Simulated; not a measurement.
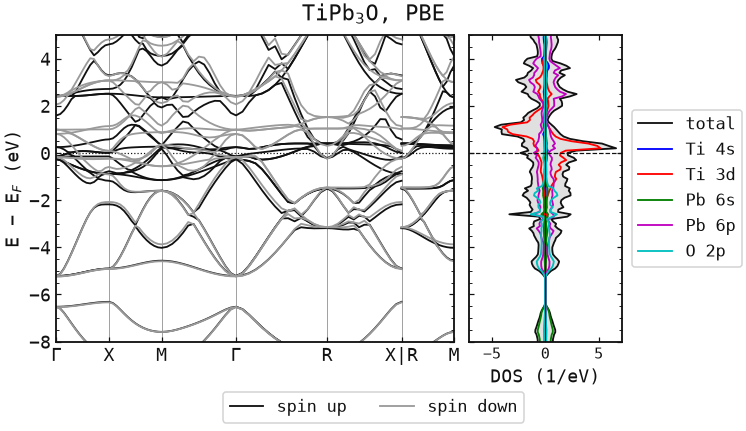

Band structure and density of states. Energies are counted from the Fermi level. The partial curves are projected on Löwdin-orthogonalised atomic shells. Spin-down states are drawn negative.

System: TiPb₃O, space group Pm-3m, 5 atoms in the cell.

```xyz
5
Lattice="4.9338 0.0000 0.0000 0.0000 4.9338 0.0000 0.0000 0.0000 4.9338" Properties=species:S:1:pos:R:3 pbc="T T T"
Ti    0.0000    0.0000    0.0000
Pb    0.0000    2.4669    2.4669
Pb    2.4669    2.4669    0.0000
Pb    2.4669    0.0000    2.4669
O     2.4669    2.4669    2.4669
```

DFT PBE, scalar-relativistic, plane waves, PAW, spin-polarised, 8×8×8 k mesh, 420 eV cutoff, Gaussian smearing of 0.1 eV.

Metal, semiconductor or insulator?

A metal: bands cross the Fermi level along this path.

What carries the states at the Fermi level?

By projected weight, the states within 0.3 eV of the Fermi level are Ti 3d (60 %) and Pb 6p (30 %).

The structure is an invented one, so it need not be a known or stable phase. Spin-orbit coupling is left out, which matters for Pb.

The run behind this (5 atoms in its input, 2 SCF iterations) took 65 s of wall time on one thread of Intel Xeon Platinum 8488C (Sapphire Rapids), with a peak memory of 0.68 GiB. The host was shared, and the program was a development build.
